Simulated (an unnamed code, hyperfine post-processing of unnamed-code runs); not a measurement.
# Reading the 23Na spectrum of NaMnCl3

Calculated values: DFT, PBEsol+U, plane-wave PAW, default files (PAW set soft_2), collinear spin, scalar-relativistic (unnamed code), contact and point-dipole shifts scaled to 330 K with Θ = 0 K (a pure Curie law); spin-only moments, above the ordering temperature.

```cif
data_structure
_symmetry_space_group_name_H-M 'P 1'
_symmetry_Int_Tables_number 1
_cell_length_a 7.2823
_cell_length_b 7.2823
_cell_length_c 7.2823
_cell_angle_alpha 53.813
_cell_angle_beta 53.813
_cell_angle_gamma 53.813
_cell_volume 233.59
loop_
_atom_site_label
_atom_site_type_symbol
_atom_site_fract_x
_atom_site_fract_y
_atom_site_fract_z
_atom_site_occupancy
Mn1 Mn 0.65901 0.65901 0.65901 1
Mn2 Mn 0.34099 0.34099 0.34099 1
Cl3 Cl 0.28459 0.93466 0.54801 1
Cl4 Cl 0.93466 0.54801 0.28459 1
Cl5 Cl 0.54801 0.28459 0.93466 1
Cl6 Cl 0.71541 0.06534 0.45199 1
Cl7 Cl 0.06534 0.45199 0.71541 1
Cl8 Cl 0.45199 0.71541 0.06534 1
Na9 Na 0.85519 0.85519 0.85519 1
Na10 Na 0.14481 0.14481 0.14481 1
```

23Na MAS at 11.7 T (131.8 MHz), 30 kHz, 330 K; contact and dipolar shift alone, no orbital or quadrupolar part; lines under 1.5 % of the strongest are left out. NMR lines, with heights relative to the strongest:

```
position (ppm)  intensity
        1565.2        6.5
        1792.7         45
        2020.3        100
        2247.8         47
        2475.3         19
        2702.9         46
        2930.4         19
        3158.0        8.4
        3385.5        2.0
```

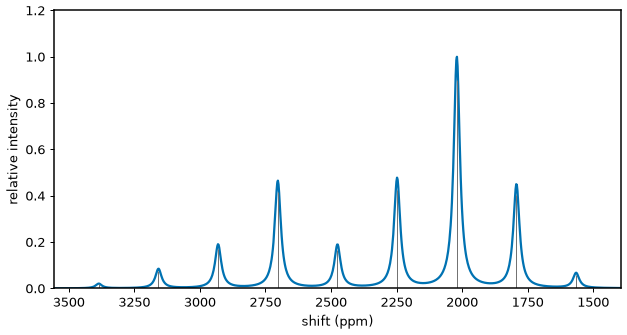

The NMR spectrum, broadened with Lorentzians of width 28 ppm; bars mark the lines.

Q: Find the isotropic shifts among the lines and assign them to the Na sites.

Sidebands are spaced by 228 ppm (the spinning rate over the resonance of 131.8 MHz). An isotropic line need not be the tallest: it is the area-weighted centre of its own family of sidebands, and the one that stays put when the rate is changed. Isotropic shifts: 2248 ppm for atom 9 and the 1 atom equivalent to it (10 Mn through links of 84° (3), 122 to 127° (6) and 140° (3)), reduced anisotropy 910 ppm.

The run (unnamed code, SCF and fields at the nuclei, PBEsol+U, spin-polarised, NaMnCl3, 10 atoms, k-mesh 5×5×5, cutoff 420 eV) took 16 s on 4 threads of Arm Neoverse V1, shared host.

[Logs are printed without paths, hosts, clocks, repeated set-up lines and the standing remarks that a program may print on its own settings, such as how far it seeks lower states.]

[Hosts, paths, dates, database ids (printed as entryN), source tags and the programs' standing remarks are cut or masked in the printed files.]
